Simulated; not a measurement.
## Run report: LiPb, single-point calculation

- system: LiPb (R-3m, 2 atoms in the cell)
- method: DFT, PBEsol, plane waves, PAW, spin-orbit coupling

The structure derives from an entry of the Crystallography Open Database. Figures and captions count atoms from 1; the log counts them from 0 in places.

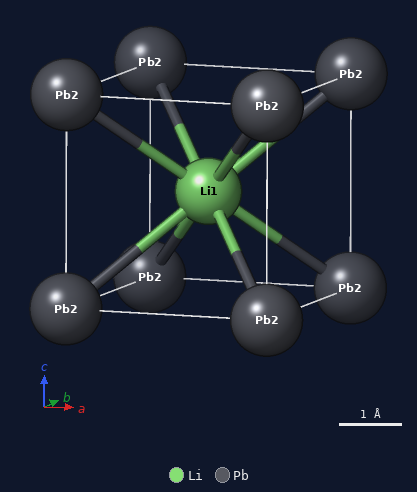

Fig. 1: The structure (ball-and-stick view of the cell of the calculation, seen slightly off an axis; atoms are numbered from 1 in the order of the input). An atom can appear more than once, as a periodic image. Near neighbours in the periodic cell (some may lie outside the picture): Li has 8 Pb at 3.06 to 3.09 Å; Pb has 8 Li at 3.06 to 3.09 Å.

### The input
```yaml
crystal:
  lattice:
    - [2.493500184863, 1.439623002938, 2.062669918012]
    - [-2.493500184863, 1.439623002938, 2.062669918012]
    - [0.0, -2.879246005926, 2.062669917977]
  atoms:
    - { symbol: Li, position: [0.5, 0.5, 0.5] }
    - { symbol: Pb, position: [0.0, 0.0, 0.0] }
basis:
  ecutwfc: 420
  ecutrho_ratio: 4
kpoints:
  mp_grid: { grid: [8, 8, 8], shift: [0.5, 0.5, 0.5] }
hamiltonian:
  xc: pbesol
scf:
  occupations: { method: gaussian, width: 0.05 }
  mixing: { algorithm: msr1, beta: 0.7, ndim: 16 }
output:
  forces: true
  stress: true
magnetization:
  noncollinear: true
  spin_orbit: true
```

Machine: 4 threads of Arm Neoverse V1, 24 GiB of memory available, shared host.

Launch command:
```bash
dft run input.yaml --threads 4 --pin off --max-ram 9216MiB --backend cpu --events-out ev --progress --plain --runs-dir out
```

### What the program printed
```
Engine: dft, aarch64-unknown-linux-gnu
Pseudopotentials: kind: paw_fr
Pseudopotential: Li, paw_fr, valence charge 3, recommended cutoff 420 eV (normal), Li.paw#standard-fr
Pseudopotential: Pb, paw_fr, valence charge 14, recommended cutoff 420 eV (normal), Pb.paw#standard-fr
Functional definition: PBEsol
  exchange = pbesol_x
  correlation = pbesol_c
non-collinear run that drives no moment, with spin-orbit: no starting moment large enough to seed its density (crystal.atoms[].spin), no starting occupations that ask for one, no magnetisation constraint and no magnetic field, so the semilocal B_xc is pinned to zero
Crystal: 2 atoms, lattice volume = 44.426 Å³
Basis set: ecut = 420 eV, 871 PW (Γ), exchange–correlation on 48×48×48 points (8 copies of the dense FFT grid, shifted against one another)
Bands: 26, of which v1, the nominal top of the filled ones, is band 17 counted from 1 (16 counted from 0)
Symmetry: 12 space group operations + 12 with time reversal
Magnetic group: BNS 166.98 (UNI 1328), of the structure as read, at distance tolerance 3.5e-5 Å
k-points: 60 of 512
Projection manifold: j_resolved (fully-relativistic pseudo-atomic orbitals)
Non-local potential: Li, projectors of the file, l = 0: 3, l = 1: 4, l = 2: 2
Non-local potential: Pb, projectors of the file, l = 0: 2, l = 1: 4, l = 2: 4, l = 3: 4
PAW form: soft (Blöchl's): semilocal exchange-correlation on the pseudo side does not see the compensation charge
PAW frozen core: Pb, regenerated for the run's functional, and the local potential with it (the file was generated under x = pbe(κ = 0.804, μ = 0.2195149727645171), c = pbe(β = 0.06672455060314922))
PAW one-centre angular grid: Li, 110 points (default); XC on 64 Gauss nodes
PAW one-centre angular grid: Pb, 590 points (default); XC on 96 Gauss nodes
Initial density: superposition of atomic densities (chi_scale 0.1, normalization cell, long waves kept (reshape's long-wave potential 0.00 eV rms))
Initial wavefunctions: pseudopotential atomic-orbital guess
Functional: x = pbesol(κ = 0.804, μ = 0.12345679012345678), c = pbesol(β = 0.046)
SCF iter   1: F=—  HF=-11996.522559 eV  |F-HF|=—  |Δ(HF+E_count)|=         —  Δρ=2.14e-2  dr2=2.80e-1  dr2_m=0.00e0 (ungated)  ethr=3.10e-3  |M|=0.00e0 ∫|m|=0.00e0 μB  |m|>n=0.0e0 m-floor=0.0e0 τ_xc=0.0e0  β_m=0.70  ⟨swp⟩=11.0  Hψ=5271  notcnv=0  defer=8
preconditioner: auto → none  [metal: Δε(μ)=0.034 eV  Ē_g=16.899 eV  σ=0.050 eV  W_gap=0.34  n_scr=6 (ndim 16)  ℏωp=21.6 eV  f_vac=0.000  D(μ)=0.33/eV (n_scr^D=0)  sad-step TF]
SCF iter   2: F=—  HF=-11996.415840 eV  |F-HF|=—  |Δ(HF+E_count)|=   1.07e-1  Δρ=1.00e-2  dr2=6.22e-2  dr2_m=0.00e0 (ungated)  ethr=1.65e-3  |M|=0.00e0 ∫|m|=0.00e0 μB  |m|>n=0.0e0 m-floor=0.0e0 τ_xc=0.0e0  β_m=0.85  ⟨swp⟩=3.1  Hψ=1376  notcnv=0  defer=266
SCF iter   3: F=—  HF=-11996.389773 eV  |F-HF|=—  |Δ(HF+E_count)|=   2.61e-2  Δρ=9.49e-4  dr2=2.87e-4  dr2_m=0.00e0 (ungated)  ethr=3.66e-4  |M|=0.00e0 ∫|m|=0.00e0 μB  |m|>n=0.0e0 m-floor=0.0e0 τ_xc=0.0e0  β_m=0.83  ⟨swp⟩=3.4  Hψ=1204  notcnv=0  defer=266
SCF iter   4: F=—  HF=-11996.389870 eV  |F-HF|=—  |Δ(HF+E_count)|=   9.70e-5  Δρ=3.66e-4  dr2=4.91e-5  dr2_m=0.00e0 (ungated)  ethr=1.69e-6  |M|=0.00e0 ∫|m|=0.00e0 μB  |m|>n=0.0e0 m-floor=0.0e0 τ_xc=0.0e0  β_m=0.81  ⟨swp⟩=2.2  Hψ=1171  notcnv=0  defer=266
SCF iter   5: F=—  HF=-11996.389864 eV  |F-HF|=—  |Δ(HF+E_count)|=   5.75e-6  Δρ=8.00e-5  dr2=1.75e-6  dr2_m=0.00e0 (ungated)  ethr=2.89e-7  |M|=0.00e0 ∫|m|=0.00e0 μB  |m|>n=0.0e0 m-floor=0.0e0 τ_xc=0.0e0  β_m=0.90  ⟨swp⟩=2.2  Hψ=1192  notcnv=0  defer=266
SCF iter   6: F=—  HF=-11996.389864 eV  |F-HF|=—  |Δ(HF+E_count)|=   5.75e-8  Δρ=1.98e-5  dr2=1.11e-7  dr2_m=0.00e0 (ungated)  ethr=5.88e-10  |M|=0.00e0 ∫|m|=0.00e0 μB  |m|>n=0.0e0 m-floor=0.0e0 τ_xc=0.0e0  β_m=0.94  ⟨swp⟩=4.9  Hψ=2577  notcnv=0
SCF iter   7: F=-11996.389864 eV  HF=-11996.389864 eV  |F-HF|=5.42e-10  |Δ(HF+E_count)|=   2.52e-8  Δρ=1.78e-6  dr2=9.92e-10  dr2_m=0.00e0 (ungated)  ethr=5.88e-10  |M|=0.00e0 ∫|m|=0.00e0 μB  |m|>n=0.0e0 m-floor=0.0e0 τ_xc=0.0e0  ⟨swp⟩=4.0  Hψ=2145  notcnv=0
SCF 1 converged in 7 iterations: F = -11996.389864 eV  dr2 = 9.92e-10
  greatest PAW one-centre occupation: 0.999 electrons in one spin orbital (limit 2), on the Li atom at site 0 (counted from 0), in its partial waves of l = 0
SCF converged after 7 iterations
Magnetization: |M| = 0.0000 μB,  M = (+0.0000, +0.0000, +0.0000) μB
Absolute magnetization: 0.0000 μB (∫|m|)
  site 0: m = (+0.0000, +0.0000, +0.0000) μB, |m| = 0.0000 μB  (R = 1.26 Å)
  site 1: m = (+0.0000, +0.0000, +0.0000) μB, |m| = 0.0000 μB  (R = 1.26 Å)
Free energy (F): -11996.389864 eV
Harris-Foulkes:  -11996.389864 eV  (|F-HF|=5.42e-10)
Internal energy: -11996.389153 eV  (E = F + TS)
E sigma→0 (E₀):  -11996.389508 eV
Entropy (-TS):   -0.000711 eV (-0.355 meV/atom)
Fermi energy:    7.904118 eV
--- Per-component energies (eV) ---
  E_band       = -142.286295
  E_kinetic    = 313.119645
  E_local      = -1251.259787  (includes V_loc(G=0)·N_el)
  E_nonlocal   = 319.247444
  E_hartree    = 487.103252
  E_xc         = -229.531779
  E_vxc        = -146.615937  (∫ρ·V_xc dr)
  E_paw        = -10315.799979  (= ΣΔE_a)
  E_vpaw       = -350.983163  (= ΣTr[D̂ρ^β])
  E_aug_tail   = 0.000061  (compensation charges beyond the density's cutoff)
  E_ewald      = -1319.342553
  E_core_change = 0.074543  (= ΣΔE_core)
  E_smearing   = -0.000711  (= −TS)
  E_closure    = 0.000000  (closes the sum)
  Σ components = -11996.389864   (vs F -11996.389864, Δ=0.00e0)
--- Forces (eV/Å), atoms counted from 1 ---
  atom   1  Li     0.00000000     0.00000000     0.00000000
  atom   2  Pb    -0.00000000     0.00000000     0.00000000
  max |Σ_I F_I| component: 7.98e-30 eV/Å
--- Stress (GPa, compression-positive) ---
       -0.853330       0.000000       0.000000
        0.000000      -0.853330       0.000000
        0.000000       0.000000      -1.196311
  P = ⅓ Tr σ = -0.9677 GPa (-9.677 kbar)
```

### Summary

- outcome: converged
- space group (tolerance 0.01 Å): R-3m (166)
- electrons treated: 17
- free energy: −11996.3899 eV
- Fermi energy: 7.904 eV
- net moment of the cell: 0.00 μB
- integrated absolute moment: 0.00 μB
- pressure: −0.97 GPa
- largest force (length of the vector): under 0.001 eV/Å
- wall time: 3.1 s (CPU time 11 s)
- peak memory: 0.5 GiB

Settings chosen away from the usual ones: kpoints.mp_grid.shift = [0.5, 0.5, 0.5], scf.mixing.algorithm = "msr1", scf.mixing.beta = 0.7, scf.mixing.ndim = 16.
